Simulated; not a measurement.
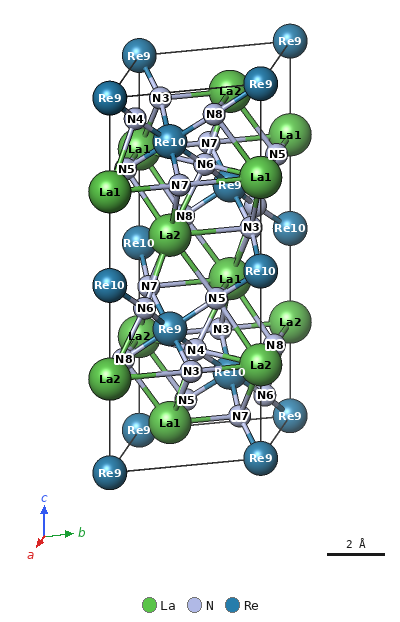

The structure as given in the input (ball-and-stick view of the cell 3 times as large as that of the calculation, set on its symmetry axes, seen slightly off an axis; atoms are numbered from 1 in the order of the input). An atom can appear more than once, as a periodic image.

# Run report: LaReN₃, geometry relaxation (part 1 of 2)

The run: geometry relaxation of LaReN₃ (10 atoms in the cell). Method and program: DFT PBEsol, scalar-relativistic, plane waves, PAW, no spin polarisation.

The structure derives from a Materials Project entry. Figures and captions count atoms from 1; the log counts them from 0 in places.

### Input
```yaml
crystal:
  lattice:
    - [2.80988209, 1.62228618, 4.55912536]
    - [-2.80988209, 1.62228618, 4.55912536]
    - [0.0, -3.24457236, 4.55912536]
  atoms:
    - { symbol: La, position: [0.75, 0.75, 0.75] }
    - { symbol: La, position: [0.25, 0.25, 0.25] }
    - { symbol: "N", position: [0.25, 0.78852103, 0.71147897] }
    - { symbol: "N", position: [0.71147897, 0.25, 0.78852103] }
    - { symbol: "N", position: [0.21147897, 0.28852103, 0.75] }
    - { symbol: "N", position: [0.28852103, 0.75, 0.21147897] }
    - { symbol: "N", position: [0.75, 0.21147897, 0.28852103] }
    - { symbol: "N", position: [0.78852103, 0.71147897, 0.25] }
    - { symbol: Re, position: [0.0, 0.0, 0.0] }
    - { symbol: Re, position: [0.5, 0.5, 0.5] }
basis:
  ecutwfc: 420
kpoints:
  mp_grid: { grid: [6, 6, 6] }
hamiltonian:
  xc: pbesol
scf:
  occupations: { method: gaussian, width: 0.1 }
output:
  forces: true
  stress: true
  eigenvalues: true
relax:
  adjacent_minimum: "off"
  f_tol: 0.05
  max_steps: 80
  cell: { stress_tol: 0.5 }
```

Launch command:
```bash
dft run input.yaml --threads 8 --pin off --max-ram 14336MiB --backend cpu --events-out ev --progress --plain --runs-dir out
```

### What the program printed
```
Engine: dft, aarch64-unknown-linux-gnu
Pseudopotentials: kind: paw
Pseudopotential: La, paw, valence charge 11, recommended cutoff 420 eV (normal), La.paw
Pseudopotential: N, paw, valence charge 5, recommended cutoff 420 eV (normal), N.paw
Pseudopotential: Re, paw, valence charge 15, recommended cutoff 420 eV (normal), Re.paw
Functional definition: PBEsol
  exchange = pbesol_x
  correlation = pbesol_c
Crystal: 10 atoms, lattice volume = 124.695 Å³
Basis set: ecut = 420 eV, 2427 PW (Γ), exchange–correlation on 80×80×80 points (8 copies of the dense FFT grid, shifted against one another)
Bands: 51, of which v1, the nominal top of the filled ones, is band 41 counted from 1 (40 counted from 0)
Symmetry: 12 space group operations
Space group: R-3c (ITA 167), of the structure as read, at distance tolerance 5.0e-5 Å
k-points: 32 of 216
Non-local potential: La, projectors of the file, l = 0: 3, l = 1: 2, l = 2: 2, l = 3: 3
Non-local potential: N, projectors of the file, l = 0: 2, l = 1: 2, l = 2: 1
Non-local potential: Re, projectors of the file, l = 0: 3, l = 1: 2, l = 2: 2, l = 3: 1
PAW form: soft (Blöchl's): semilocal exchange-correlation on the pseudo side does not see the compensation charge
PAW frozen core: La, regenerated for the run's functional, and the local potential with it (the file was generated under x = pbe(κ = 0.804, μ = 0.2195149727645171), c = pbe(β = 0.06672455060314922))
PAW frozen core: N, regenerated for the run's functional, and the local potential with it (the file was generated under x = pbe(κ = 0.804, μ = 0.2195149727645171), c = pbe(β = 0.06672455060314922))
PAW frozen core: Re, regenerated for the run's functional, and the local potential with it (the file was generated under x = pbe(κ = 0.804, μ = 0.2195149727645171), c = pbe(β = 0.06672455060314922))
PAW one-centre angular grid: La, 590 points (default); XC on 64 Gauss nodes
PAW one-centre angular grid: N, 110 points (default); XC on 64 Gauss nodes
PAW one-centre angular grid: Re, 590 points (default); XC on 64 Gauss nodes
Initial density: superposition of atomic densities (neutral atoms: chi_scale 0, normalization atom), corrected by the library's trained network
Initial wavefunctions: pseudopotential atomic-orbital guess
Functional: x = pbesol(κ = 0.804, μ = 0.12345679012345678), c = pbesol(β = 0.046)
SCF iter   1: F=—  HF=-36076.968804 eV  |F-HF|=—  |Δ(HF+E_count)|=         —  Δρ=9.66e-3  dr2=1.10e-1  ethr=1.77e-3  ⟨swp⟩=5.0  Hψ=6062  notcnv=0
preconditioner: auto → Kerker (q_TF=auto, 2.544 Å⁻¹)  [metal: Δε(μ)=0.083 eV  Ē_g=10.279 eV  σ=0.100 eV  W_gap=0.44  n_scr=26 (ndim 8)  ℏωp=26.2 eV  f_vac=0.000  D(μ)=1.91/eV (n_scr^D=14)]
SCF iter   2: F=—  HF=-36076.943385 eV  |F-HF|=—  |Δ(HF+E_count)|=   2.54e-2  Δρ=4.66e-3  dr2=2.76e-2  ethr=1.34e-4  ⟨swp⟩=2.9  Hψ=2743  notcnv=0  defer=4
SCF iter   3: F=—  HF=-36076.936300 eV  |F-HF|=—  |Δ(HF+E_count)|=   7.09e-3  Δρ=7.10e-4  dr2=5.28e-4  ethr=3.37e-5  ⟨swp⟩=2.8  Hψ=2555  notcnv=0  defer=4
SCF iter   4: F=—  HF=-36076.936318 eV  |F-HF|=—  |Δ(HF+E_count)|=   1.82e-5  Δρ=2.39e-4  dr2=6.06e-5  ethr=6.44e-7  ⟨swp⟩=2.5  Hψ=2638  notcnv=0  defer=4
SCF iter   5: F=—  HF=-36076.936321 eV  |F-HF|=—  |Δ(HF+E_count)|=   3.01e-6  Δρ=5.36e-5  dr2=4.04e-6  ethr=7.39e-8  ⟨swp⟩=2.4  Hψ=2867  notcnv=0  defer=42
SCF iter   6: F=—  HF=-36076.936322 eV  |F-HF|=—  |Δ(HF+E_count)|=   9.14e-7  Δρ=1.22e-5  dr2=1.84e-7  ethr=4.93e-9  ⟨swp⟩=2.2  Hψ=2172  notcnv=0  defer=50
SCF iter   7: F=-36076.936322 eV  HF=-36076.936322 eV  |F-HF|=3.09e-9  |Δ(HF+E_count)|=   3.32e-8  Δρ=2.61e-6  dr2=8.83e-9  ethr=1.22e-10  ⟨swp⟩=14.3  Hψ=8164  notcnv=0
SCF 1 converged in 7 iterations: F = -36076.936322 eV  dr2 = 8.83e-9
  greatest PAW one-centre occupation: 1.000 electrons in one spin orbital (limit 2), on the Re atom at site 8 (counted from 0), in its partial waves of l = 0
relax step   1: F+E_penalty+E_count = -36076.93632181 eV  Δ(F+E_penalty+E_count) = +0.000e0 eV  max|allowed force component| = 7.630e-2 eV/Å  Δτ_max = 0.0000 Å  P = -8.895 GPa  Ω = 124.695 Å³  (7 SCF iters, dr2 threshold 1.00e-7 eV, accepted)
Crystal: 10 atoms, lattice volume = 118.215 Å³
Basis set: ecut = 420 eV, 2265 PW (Γ), exchange–correlation on 80×80×80 points (8 copies of the dense FFT grid, shifted against one another)
Initial density: handed on by an earlier stage of this run
Initial wavefunctions: those handed on with the density
iter 1 solved again at ethr=1.99e-4 eV; its pass at ethr=3.10e-3 eV (dr2=1.63e-1 eV) is discarded
SCF iter   1: F=—  HF=-36077.075333 eV  |F-HF|=—  |Δ(HF+E_count)|=         —  Δρ=1.18e-2  dr2=1.75e-1  ethr=1.99e-4  ⟨swp⟩=1.6  Hψ=8541  notcnv=0  defer=1
preconditioner: auto → Kerker (q_TF=auto, 2.567 Å⁻¹)  [metal: Δε(μ)=0.080 eV  Ē_g=10.583 eV  σ=0.100 eV  W_gap=0.42  n_scr=26 (ndim 8)  ℏωp=26.9 eV  f_vac=0.000  D(μ)=1.75/eV (n_scr^D=14)]
SCF iter   2: F=—  HF=-36077.043420 eV  |F-HF|=—  |Δ(HF+E_count)|=   3.19e-2  Δρ=4.32e-3  dr2=2.47e-2  ethr=1.99e-4  ⟨swp⟩=2.2  Hψ=2187  notcnv=0
SCF iter   3: F=—  HF=-36077.038451 eV  |F-HF|=—  |Δ(HF+E_count)|=   4.97e-3  Δρ=1.00e-3  dr2=1.15e-3  ethr=3.02e-5  ⟨swp⟩=2.0  Hψ=2282  notcnv=0
SCF iter   4: F=—  HF=-36077.038294 eV  |F-HF|=—  |Δ(HF+E_count)|=   1.57e-4  Δρ=1.54e-4  dr2=2.37e-5  ethr=1.40e-6  ⟨swp⟩=2.0  Hψ=2252  notcnv=0
SCF iter   5: F=—  HF=-36077.038280 eV  |F-HF|=—  |Δ(HF+E_count)|=   1.37e-5  Δρ=2.93e-5  dr2=9.06e-7  ethr=2.89e-8  ⟨swp⟩=2.0  Hψ=2738  notcnv=0
SCF iter   6: F=-36077.038280 eV  HF=-36077.038280 eV  |F-HF|=1.92e-8  |Δ(HF+E_count)|=   3.03e-9  Δρ=5.78e-6  dr2=4.90e-8  ethr=1.10e-9  ⟨swp⟩=9.3  Hψ=8625  notcnv=0
SCF 2 converged in 6 iterations: F = -36077.038280 eV  dr2 = 4.90e-8
  greatest PAW one-centre occupation: 1.000 electrons in one spin orbital (limit 2), on the Re atom at site 9 (counted from 0), in its partial waves of l = 0
relax step   2: F+E_penalty+E_count = -36077.03828004 eV  Δ(F+E_penalty+E_count) = -1.020e-1 eV  max|allowed force component| = 6.333e-2 eV/Å  Δτ_max = 0.0071 Å  P = +5.332 GPa  Ω = 118.215 Å³  energy of the carried Pulay correction = +1.996e-2 eV  (6 SCF iters, dr2 threshold 1.00e-6 eV, accepted)
Crystal: 10 atoms, lattice volume = 120.602 Å³
Basis set: ecut = 420 eV, 2391 PW (Γ), exchange–correlation on 80×80×80 points (8 copies of the dense FFT grid, shifted against one another)
iter 1 solved again at ethr=2.99e-5 eV; its pass at ethr=3.10e-3 eV (dr2=2.45e-2 eV) is discarded
SCF iter   1: F=—  HF=-36077.077342 eV  |F-HF|=—  |Δ(HF+E_count)|=         —  Δρ=4.49e-3  dr2=2.68e-2  ethr=2.99e-5  ⟨swp⟩=1.3  Hψ=8565  notcnv=0
preconditioner: auto → Kerker (q_TF=auto, 2.558 Å⁻¹)  [metal: Δε(μ)=0.084 eV  Ē_g=10.427 eV  σ=0.100 eV  W_gap=0.45  n_scr=26 (ndim 8)  ℏωp=26.6 eV  f_vac=0.000  D(μ)=1.89/eV (n_scr^D=14)]
SCF iter   2: F=—  HF=-36077.072671 eV  |F-HF|=—  |Δ(HF+E_count)|=   4.67e-3  Δρ=1.78e-3  dr2=4.61e-3  ethr=2.99e-5  ⟨swp⟩=2.3  Hψ=2096  notcnv=0
SCF iter   3: F=—  HF=-36077.071719 eV  |F-HF|=—  |Δ(HF+E_count)|=   9.51e-4  Δρ=4.52e-4  dr2=2.87e-4  ethr=5.62e-6  ⟨swp⟩=2.2  Hψ=2250  notcnv=0
SCF iter   4: F=—  HF=-36077.071660 eV  |F-HF|=—  |Δ(HF+E_count)|=   5.88e-5  Δρ=7.93e-5  dr2=7.72e-6  ethr=3.50e-7  ⟨swp⟩=2.0  Hψ=2237  notcnv=0
iter 5 did not close the SCF: its close was put off for the readings that it lacked (scf_convergence_deferred on its scf_iter line)
SCF iter   5: F=-36077.071659 eV  HF=-36077.071659 eV  |F-HF|=3.33e-8  |Δ(HF+E_count)|=   1.07e-6  Δρ=1.49e-5  dr2=1.95e-7  ethr=9.42e-9  ⟨swp⟩=2.0  Hψ=2726  notcnv=0
SCF iter   6: F=-36077.071659 eV  HF=-36077.071659 eV  |F-HF|=3.37e-9  |Δ(HF+E_count)|=   6.26e-9  Δρ=2.40e-6  dr2=8.21e-9  ethr=2.38e-10  ⟨swp⟩=8.1  Hψ=7723  notcnv=0
SCF 3 converged in 6 iterations: F = -36077.071659 eV  dr2 = 8.21e-9
relax step   3: F+E_penalty+E_count = -36077.07165929 eV  Δ(F+E_penalty+E_count) = -3.338e-2 eV  max|allowed force component| = 5.237e-2 eV/Å  Δτ_max = 0.0121 Å  P = -0.324 GPa  Ω = 120.602 Å³  energy of the carried Pulay correction = +1.249e-2 eV  (6 SCF iters, dr2 threshold 1.00e-6 eV, accepted)
Crystal: 10 atoms, lattice volume = 120.606 Å³
iter 1 solved again at ethr=2.53e-6 eV; its pass at ethr=3.10e-3 eV (dr2=2.07e-3 eV) is discarded
SCF iter   1: F=—  HF=-36077.075384 eV  |F-HF|=—  |Δ(HF+E_count)|=         —  Δρ=1.26e-3  dr2=2.08e-3  ethr=2.53e-6  ⟨swp⟩=2.4  Hψ=7404  notcnv=0
preconditioner: auto → Kerker (q_TF=auto, 2.558 Å⁻¹)  [metal: Δε(μ)=0.080 eV  Ē_g=10.442 eV  σ=0.100 eV  W_gap=0.43  n_scr=26 (ndim 8)  ℏωp=26.6 eV  f_vac=0.000  D(μ)=1.82/eV (n_scr^D=14)]
SCF iter   2: F=—  HF=-36077.074989 eV  |F-HF|=—  |Δ(HF+E_count)|=   3.95e-4  Δρ=7.66e-4  dr2=7.81e-4  ethr=2.53e-6  ⟨swp⟩=1.2  Hψ=1644  notcnv=0
SCF iter   3: F=—  HF=-36077.074769 eV  |F-HF|=—  |Δ(HF+E_count)|=   2.20e-4  Δρ=1.44e-4  dr2=2.29e-5  ethr=9.52e-7  ⟨swp⟩=2.2  Hψ=2239  notcnv=0
SCF iter   4: F=—  HF=-36077.074766 eV  |F-HF|=—  |Δ(HF+E_count)|=   2.44e-6  Δρ=3.90e-5  dr2=1.16e-6  ethr=2.80e-8  ⟨swp⟩=2.2  Hψ=2316  notcnv=0
iter 5 did not close the SCF: its close was put off for the readings that it lacked (scf_convergence_deferred on its scf_iter line)
SCF iter   5: F=-36077.074767 eV  HF=-36077.074767 eV  |F-HF|=5.58e-9  |Δ(HF+E_count)|=   1.91e-7  Δρ=6.86e-6  dr2=4.37e-8  ethr=1.41e-9  ⟨swp⟩=2.5  Hψ=2705  notcnv=0
SCF iter   6: F=-36077.074767 eV  HF=-36077.074767 eV  |F-HF|=3.42e-10  |Δ(HF+E_count)|=   1.32e-8  Δρ=1.19e-6  dr2=1.34e-9  ethr=5.33e-11  ⟨swp⟩=7.3  Hψ=6646  notcnv=0
the search or the solves at the SCF's close seem to have found levels that the self-consistency loop had missed (the run counts 1). By its estimate they hold under 1e-12 electrons; where the run keeps them, the occupations were computed again with them
SCF 4 converged in 6 iterations: F = -36077.074767 eV  dr2 = 1.34e-9
relax step   4: F+E_penalty+E_count = -36077.07476653 eV  Δ(F+E_penalty+E_count) = -3.107e-3 eV  max|allowed force component| = 1.978e-2 eV/Å  Δτ_max = 0.0142 Å  P = -0.284 GPa  Ω = 120.606 Å³  energy of the carried Pulay correction = +1.247e-2 eV  (6 SCF iters, dr2 threshold 1.00e-6 eV, accepted)
Initial wavefunctions: pseudopotential atomic-orbital guess (no wavefunctions were taken with the density)
iter 1 solved again at ethr=3.20e-8 eV; its pass at ethr=3.10e-3 eV (dr2=2.63e-5 eV) is discarded
SCF iter   1: F=—  HF=-36077.064088 eV  |F-HF|=—  |Δ(HF+E_count)|=         —  Δρ=1.74e-4  dr2=5.61e-6  ethr=3.20e-8  ⟨swp⟩=4.3  Hψ=11521  notcnv=0
preconditioner: auto → Kerker (q_TF=auto, 2.558 Å⁻¹)  [metal: Δε(μ)=0.081 eV  Ē_g=10.435 eV  σ=0.100 eV  W_gap=0.43  n_scr=26 (ndim 8)  ℏωp=26.6 eV  f_vac=0.000  D(μ)=1.82/eV (n_scr^D=14)]
SCF iter   2: F=—  HF=-36077.064088 eV  |F-HF|=—  |Δ(HF+E_count)|=   2.92e-7  Δρ=8.77e-5  dr2=1.08e-6  ethr=6.84e-9  ⟨swp⟩=2.0  Hψ=2414  notcnv=0
SCF iter   3: F=—  HF=-36077.064090 eV  |F-HF|=—  |Δ(HF+E_count)|=   2.04e-6  Δρ=1.41e-5  dr2=4.09e-8  ethr=1.31e-9  ⟨swp⟩=2.1  Hψ=2899  notcnv=0
iter 4 did not close the SCF: its close was put off for the readings that it lacked (scf_convergence_deferred on its scf_iter line)
SCF iter   4: F=-36077.064090 eV  HF=-36077.064090 eV  |F-HF|=5.68e-10  |Δ(HF+E_count)|=   5.58e-8  Δρ=8.25e-7  dr2=9.33e-10  ethr=4.99e-11  ⟨swp⟩=2.0  Hψ=2290  notcnv=0
iter 5 did not close the SCF: its close was put off for the readings that it lacked (scf_convergence_deferred on its scf_iter line)
SCF iter   5: F=-36077.064090 eV  HF=-36077.064090 eV  |F-HF|=4.37e-11  |Δ(HF+E_count)|=  1.96e-10  Δρ=1.78e-7  dr2=6.92e-11  ethr=1.14e-12  ⟨swp⟩=2.2  Hψ=2854  notcnv=0
SCF iter   6: F=-36077.064090 eV  HF=-36077.064090 eV  |F-HF|=0.00e0  |Δ(HF+E_count)|=  2.18e-11  Δρ=4.46e-8  dr2=2.32e-12  ethr=1.00e-12  ⟨swp⟩=7.3  Hψ=5449  notcnv=0
SCF 5 converged in 6 iterations: F = -36077.064090 eV  dr2 = 2.32e-12
relax step   5: F+E_penalty+E_count = -36077.06408969 eV  Δ(F+E_penalty+E_count) = +1.068e-2 eV  max|allowed force component| = 1.963e-2 eV/Å  Δτ_max = 0.0000 Å  P = -0.417 GPa  Ω = 120.606 Å³  stress off target by 4.47e-1 GPa  SCF on the basis re-selected at this cell (its energy is not comparable with the rows above)  (6 SCF iters)
```

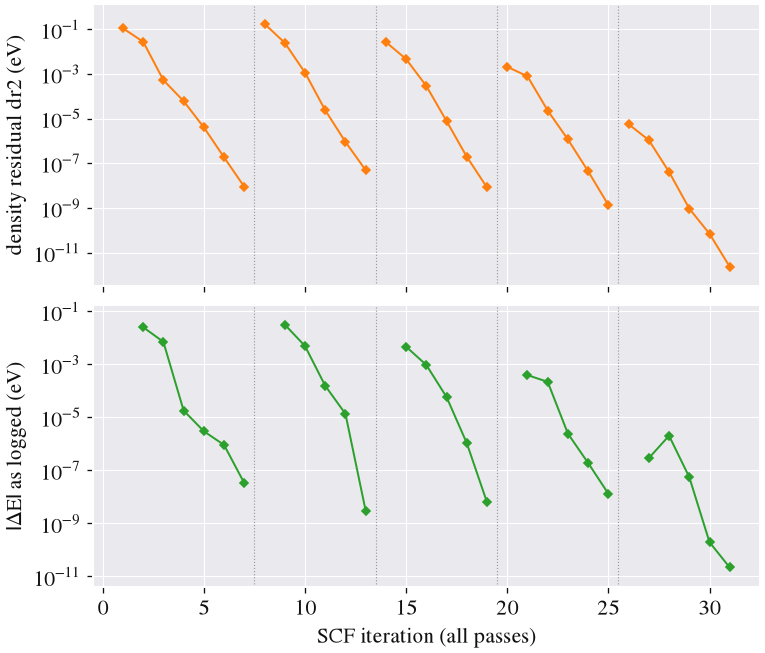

Convergence of the self-consistent field: density residual dr2 and size of the energy change against the SCF iteration. The dotted lines part the SCF passes of the relaxation: geometry steps, rejected trials and re-solves on a re-selected basis. The 5 passes take 6 to 7 iterations each, 31 in all.

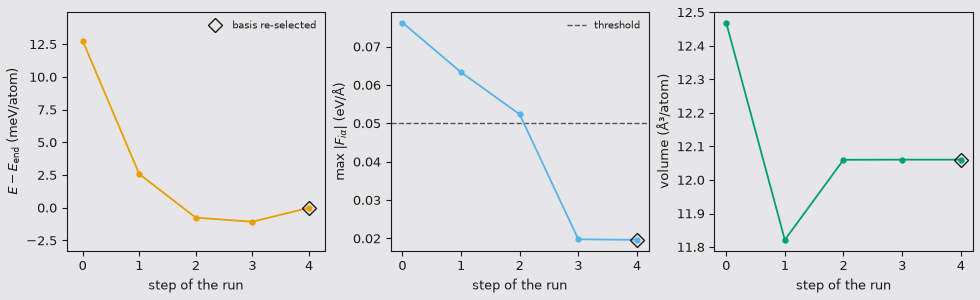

Progress of the relaxation, step by step (the first geometry is step 0 here and step 1 in the log).

Time and hardware: the PBEsol cell relaxation behind this (10 atoms in its input) took 14 s on 8 threads of Arm Neoverse V1, with a peak memory of 0.77 GiB. The host was shared with other jobs. The program was a development build.
